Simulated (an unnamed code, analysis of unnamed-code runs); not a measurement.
# K2TiF6 (P-3m1): H_i (bond centre, by F), q = 0, part 2 of 2

Aim: the structure, spin and electronic states of H_i (bond centre, by F) in K2TiF6 (P-3m1) with charge 0. The model is a cell of 54 host atoms with 1 H put in.

unnamed code; plane-wave PAW DFT, r2SCAN; relaxation and single points of a defect supercell.

So far. Step 2 (Relaxation, r2SCAN): Among the atoms that came to bonding distance: F23–H55 1.14 Å (from 3.32).

### Step 3. Single point on the relaxed structure

Level of this step: plane-wave PAW DFT, r2SCAN; single point of a neutral defect supercell on the structure relaxed with r2SCAN; PAW set soft_1 (unnamed code).

This run also reports how far each state near the gap is spread, and the spin density at the nuclei.

Input file q0_M1.point/input.yaml:

```yaml
crystal:
  checkpoint: "../q0_M1.relax_smeared.run"
  host: checkpoint
basis:
  ecutwfc: 500
  xc_grid: 2
hamiltonian:
  xc: r2scan
  pseudopotentials: { kind: paw, paw: { folder: soft_1 } }
kpoints:
  mp_grid: { grid: [1, 1, 1] }
magnetization:
  spin_polarized: true
  initial_magnetization: 1
  spin_locking: { lock_magnetization: hard }
scf:
  occupations: { method: fermi_dirac, width: 0.01 }
  max_iter: 60
output:
  forces: true
  eigenvalues: true
  charged_corrections:
    epsilon: [2.35, 2.35, 2.3]
    static_epsilon: [9.48, 9.48, 10.72]
    defect_position: [0.666667, 0.412543, 0.443075]
  eigenstates: { localisation: true }
  populations: true
  efg: {}
  band_densities: [{ bands: [v1, v1] }, { bands: [c1, c1] }]
  write_density: true
  write_potential: true
  volumetric_format: npy
checkpoint:
  read: "../q0_M1.relax_smeared.run"
  write: "../q0_M1.point.run"
  compress: false
  write_wavefunctions: false
  write_every: 100000
```

The run is started by

```sh
dft run input.yaml --threads 4 --pin off --max-ram 11304MiB --backend cpu --events-out ev --progress --plain --runs-dir out
```

Numbers of over 12 decimals in the logs are rounded to 6 here.

The log of the run:

```text
[...]
crystal.checkpoint: the structure is that of <dir>, a `relax` run, at its step 18: its result, under r2scan at a charge of 0 e; 55 atoms read, 0 with a starting moment; crystal.structure_sha256 for this input is
[...]
Crystal: 55 atoms, lattice volume = 777.746 Å³
Basis set: ecut = 500 eV, 19761 PW (Γ), exchange–correlation on 150×150×144 points (8 copies of the dense FFT grid, shifted against one another)
Bands: 272, of which v1, the nominal top of the filled ones, is band 217 counted from 1 (216 counted from 0)
Symmetry: 1 space group operations
[...]
k-points: 1
[...]
Stability of the state it starts from, as read at its close in the collinear treatment: not read, because the mixer in use, unlike msr1, does not test its closes by its own steps (another_mixer); its run was given moments
Starting moments: Σ|m| = 1 μB on 55 of 55 sites; this step starts from the density that it was given
[...]
SCF iter   1: F=—  HF=-62788.101041 eV  |F-HF|=—  |Δ(HF+E_count)|=         —  Δρ=1.90e-7 (↑1.90e-7 ↓1.09e-7)  dr2=4.01e-10  dr2_τ=6.74e-12  dr2_m=1.94e-11  M=1.000 μB ∫|m|=1.098 μB  β_m=1.20  ethr=1.00e-12  ⟨swp⟩=3.0  Hψ=1356  notcnv=0
[...]
spin=Collinear: Resta preconditioning applied to the charge; magnetization (m = ρ↑ − ρ↓) channel mixes plain (no charge-response kernel on spin).
SCF iter   2: F=-62788.101041 eV  HF=-62788.101041 eV  |F-HF|=4.25e-9  |Δ(HF+E_count)|=  5.09e-11  Δρ=6.44e-7 (↑6.44e-7 ↓1.03e-7)  dr2=5.46e-9  dr2_τ=8.05e-11  dr2_m=7.22e-10  M=1.000 μB ∫|m|=1.098 μB  ethr=1.00e-12  ⟨swp⟩=5.0  Hψ=2061  notcnv=0
SCF 1 converged in 2 iterations: F = -62788.101041 eV  dr2 = 5.46e-9
[...]
this state was not tested for a lower state beside it, because the mixer in use, unlike msr1, does not test its closes by its own steps (another_mixer; see scf.mixing.algorithm and scf.lower_state_search)
SCF converged after 2 iterations
Magnetization: 1.0000 μB (217.0000 up, 216.0000 down)
Absolute magnetization: 1.0927 μB (∫|ρ↑−ρ↓|, with the PAW one-centre terms)
[...]
Per-site moments (μB) at R_I (Å): [(2.0306574314155272e-5, 1.134692), (2.5187765196113258e-5, 1.112682), (1.4726375782029989e-5, 1.139640), [... 52 left out ...]
Free energy (F): -62788.101041 eV
[...]
Internal energy: -62788.097824 eV  (E = F + TS)
E sigma→0 (E₀):  -62788.099432 eV
Entropy (-TS):   -0.003217 eV (-0.058 meV/atom)
Fermi energy:    6.603381 (↑ 6.603383, ↓ 3.989740) eV
[...]
--- Forces (eV/Å), atoms counted from 1 ---
  atom   1  K     -0.00050824     0.00017933    -0.00035092
  atom   2  K     -0.00028649    -0.00040607     0.00038978
  [... 9 atoms left out ...]
  atom  12  F      0.00823827     0.00260945    -0.00187296
  [... 2 atoms left out ...]
  atom  15  F     -0.00561890    -0.00058828     0.00074902
  [... 1 atom left out ...]
  atom  17  F     -0.00298018     0.00966470     0.00407801
  [... 5 atoms left out ...]
  atom  23  F     -0.00418279     0.00129047     0.00368571
  [... 12 atoms left out ...]
  atom  36  Ti     0.00014653     0.00555220     0.00399497
  [... 11 atoms left out ...]
  atom  48  F     -0.00101195    -0.00885241    -0.00718503
  [... 1 atom left out ...]
  atom  50  F     -0.00201941    -0.00334564     0.00366046
  [... 3 atoms left out ...]
  atom  54  F      0.00053961    -0.00416864     0.00151537
  atom  55  H      0.00359559     0.00146647    -0.00598756
  max |Σ_I F_I| component: 4.99e-3 eV/Å
--- PAW observables at the nuclei: V_zz in 10²¹ V/m², potentials from the cell's mean, atoms counted from 1 ---
  atom   1  K  V_zz =    -0.558682   η = 0.4562   by run symmetry: allowed
            electrostatic potential = -2064.622945 V   contact ρ = 35041.205605 e/Å³   contact ρ_s (e/Å³): all electrons -0.001377, valence -0.001346
  [... 20 lines on atoms farther from the defect left out ...]
  atom  12  F  V_zz =    +3.810303   η = 0.2461   by run symmetry: allowed
[...]
atom  15  F  V_zz =   +10.265648   η = 0.5239   by run symmetry: allowed
[...]
atom  17  F  V_zz =    +3.955577   η = 0.2829   by run symmetry: allowed
[...]
atom  23  F  V_zz =   +10.215015   η = 0.5254   by run symmetry: allowed
[...]
atom  36  Ti V_zz =    -3.824506   η = 0.3247   by run symmetry: allowed
[...]
atom  48  F  V_zz =    +3.758908   η = 0.4033   by run symmetry: allowed
[...]
atom  50  F  V_zz =    +3.648220   η = 0.4261   by run symmetry: allowed
[...]
atom  54  F  V_zz =    +4.758581   η = 0.6591   by run symmetry: allowed
[...]
atom  55  H  V_zz =    +0.786872   η = 0.0020   by run symmetry: allowed
[...]
--- Band table (eV) ---
[...]
--- Löwdin populations: 55 sites ---
  site symbol       q [e]    m [muB]
     0      K      8.1493     0.0000
     1      K      8.1473     0.0001
  [... 9 atoms left out ...]
    11      F      7.5659    -0.0034
  [... 2 atoms left out ...]
    14      F      7.5065     0.0000
  [... 1 atom left out ...]
    16      F      7.5799     0.0013
  [... 5 atoms left out ...]
    22      F      7.5075     0.0002
  [... 12 atoms left out ...]
    35     Ti     10.3526     0.4555
  [... 11 atoms left out ...]
    47      F      7.5708     0.0020
  [... 1 atom left out ...]
    49      F      7.5685    -0.0031
  [... 3 atoms left out ...]
    53      F      7.5432     0.0064
    54      H      0.5546     0.0021
  spilling = 0.002796 (of n_electrons = 433.000000)
--- Band densities, each state counted as filled ---
  window                                       electrons  max residual (eV)  cut levels
  bands: [v1, v1]                    1.000000 + 1.000000             5.6e-6           0
  bands: [c1, c1]                    1.000000 + 1.000000             5.6e-6           0
```

It took 25 s on 4 threads of Arm Neoverse V1, shared host; peak memory 1.8 GiB; 94 s of CPU time.

States next to the filling edge at the first k-point, on the run's own zero (eigenstates.tsv). The participation number counts the atoms that a state is spread over, of 55; bands count from 0.

```tsv
spin	band	energy (eV)	occupation	participation	largest share on	share
down	210	1.101	1.00	22.6	F45	0.08
down	211	1.112	1.00	14.8	F49	0.11
down	212	1.118	1.00	14.7	F37	0.10
down	213	1.161	1.00	13.9	F54	0.13
down	214	1.178	1.00	13.1	F21	0.11
down	215	1.262	1.00	12.6	F27	0.11
down	216	6.721	0.00	5.6	Ti34	0.27
down	217	6.736	0.00	4.1	Ti34	0.37
down	218	6.739	0.00	4.4	Ti34	0.34
down	219	6.762	0.00	4.0	Ti8	0.39
down	220	6.764	0.00	5.9	Ti35	0.27
up	211	1.111	1.00	15.7	F49	0.11
up	212	1.115	1.00	15.3	F37	0.10
up	213	1.153	1.00	16.5	F54	0.10
up	214	1.181	1.00	12.8	F21	0.11
up	215	1.267	1.00	12.3	F27	0.11
up	216	6.571	0.96	3.4	Ti9	0.38
up	217	6.636	0.04	3.8	Ti9	0.36
up	218	6.685	0.00	5.8	Ti34	0.28
up	219	6.725	0.00	4.9	Ti34	0.32
up	220	6.729	0.00	5.8	Ti34	0.26
up	221	6.730	0.00	5.7	Ti7	0.30
```

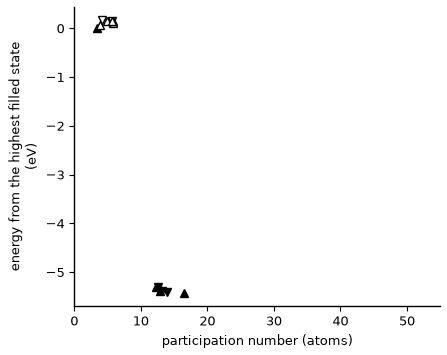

States next to the filling edge at the first k-point: energy against spread. Filled marks are occupied, open marks empty; triangles up and down are the spins.

Under r2SCAN at the zone centre alone, the highest filled state is spin up, spread over 3 of 55 atoms, and the lowest empty one, 0.07 eV above it, is spin up, spread over 4 of 55 atoms.

Valence electrons by atom (Löwdin), nearest atoms first, with the excess over far atoms of the same element, which can also hold differences between inequivalent host sites (the log counts sites from 0):

```tsv
atom	distance from the centre (Å)	electrons	excess
F15	1.03	7.506	-0.036
Ti36	1.08	10.353	0.077
H55	1.87	0.555	-
F48	1.99	7.571	0.029
F50	2.05	7.569	0.026
F12	2.17	7.566	0.024
F17	2.23	7.580	0.038
F54	2.94	7.543	0.001
```

The largest moments in the atoms' spheres: Ti36 0.34, Ti9 0.34, Ti35 0.01, Ti7 0.01, Ti8 0.01, Ti34 0.01 μB.

Contact couplings A = (2/3) μ0 ge μB gN μN ρs / (2S h), for each element's most abundant magnetic isotope:

```tsv
atom	isotope	distance from the centre (Å)	contact spin density (e/Å³)	A (MHz)
Ti36	47Ti	1.08	-0.500	18.7
Ti9	47Ti	4.20	-0.498	18.6
F48	19F	1.99	0.0161	10.1
F54	19F	2.94	0.0139	8.7
F39	19F	4.51	0.0131	8.2
F17	19F	2.23	0.00933	5.8
F44	19F	4.70	0.00883	5.5
F42	19F	4.27	0.00868	5.4
H55	1H	1.87	0.00724	4.8
F27	19F	3.90	0.00577	3.6
```

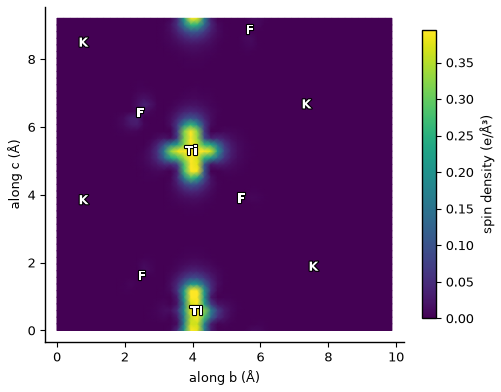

Spin density in the bc plane at fractional x = 0.667, through the centre, with atoms of K and Ti and F within 0.45 Å of it.

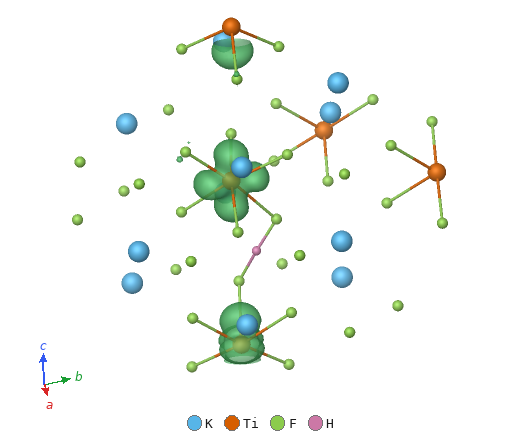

Surface of spin density = 0.04 e/Å³, which holds about 70 % of the integral of its size. Atoms within 5.5 Å of the centre are drawn.

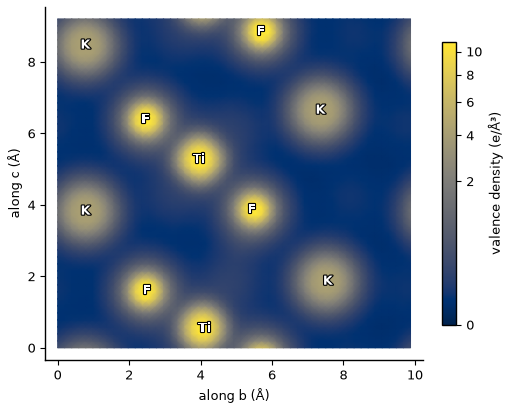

Valence density in the bc plane at fractional x = 0.667, through the centre, with atoms of K and Ti and F within 0.45 Å of it. It is the smooth field of the valence electrons, not physical close to the nuclei. The colour scale is stretched toward low values.

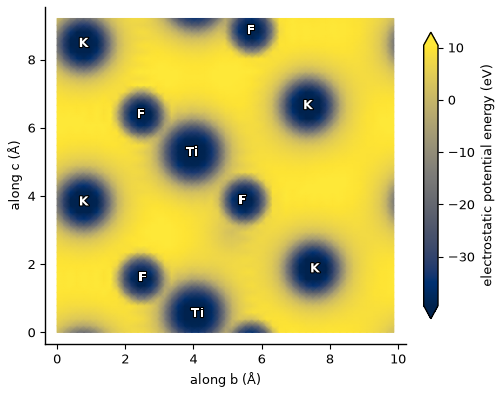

Electrostatic potential energy in the bc plane at fractional x = 0.667, through the centre, with atoms of K and Ti and F within 0.45 Å of it. With pseudopotentials it is smooth inside the atoms' cores, unlike the true potential.

From the caveats of place-levels on the r2SCAN run of this state at the zone centre alone, each cut to its opening words:

- charge 0 (1 μB): its only k-point is the zone centre, where a defect's energies can be off by tenths of an eV or more
- charge 0 (1 μB): 2 of its atoms bear a moment where their sites in the host bear none, a quarter or more of an element's: the host was run without spin, so run it with spin
- charge 0 (1 μB): its displacements don't fall off away from the defect: farther atoms stand 0.034 Å off the host's places
- charge 0 (1 μB): flagged: stability check not made

### Step 4. What came out

```yaml
charge: 0
total_moment: 1.00 μB, locked in the input
energy_gained_in_the_first_finished_relaxation_of_this_state_as_set_up: 14.02 eV, from the start as set up
largest_displacement_from_the_places_given_at_the_start: 1.86 Å
neighbours_of_h55: F 1.14, F 1.14, F 2.45, F 2.47, Ti 2.69, Ti 2.70, K 2.70, K 2.70 Å
highest_filled_state_at_the_first_k_point: spin up, spread over 3 of 55 atoms
lowest_empty_state_at_the_first_k_point: 0.07 eV above it, spin up, spread over 4 of 55 atoms
largest_moment_in_an_atom_s_sphere: 0.34 μB on Ti36; 1 other comes within a tenth of that
largest_contact_hyperfine_coupling: 18.7 MHz (47Ti, Ti36)
```

At charge 0 the cell relaxes by 14.02 eV from its start (a figure that depends in part on that start) in its first finished relaxation; after the last one (r2SCAN) atoms stand up to 1.86 Å from the places given at the start; at the first k-point the highest filled state is spread over 3 of 55 atoms and the lowest empty one lies 0.07 eV above it. place-levels (r2SCAN) holds charge 0 at 1 μB, and puts (+1/0) at 4.98 eV above the valence top, with a gap of 5.47 eV. The energy fell by 14.023 eV from the randomly displaced start; against the sites as typed, H55 ends farthest off, by 1.86 Å, once the mean shift is taken out. H55 ends 1.87 Å from where it was put, so the defect's name tells the start alone. Limits: sampling at the zone centre alone can move energies of charged and open-shell states by tenths of an eV or more in cells of this size; r2SCAN makes the gap too small and tends to spread out bound carriers.

[Logs are printed without paths, hosts, clocks, repeated set-up lines and the standing remarks that a program may print on its own settings, such as how far it seeks lower states.]

[Hosts, paths, dates, database ids (printed as entryN), source tags and the programs' standing remarks are cut or masked in the printed files.]

[A defect's name tells the site on which it was built; relaxed atoms can leave that site.]

[For some hosts the program warned that the k-mesh of the response run may be too coarse for force constants and the static dielectric constant; such warnings are not shown here.]
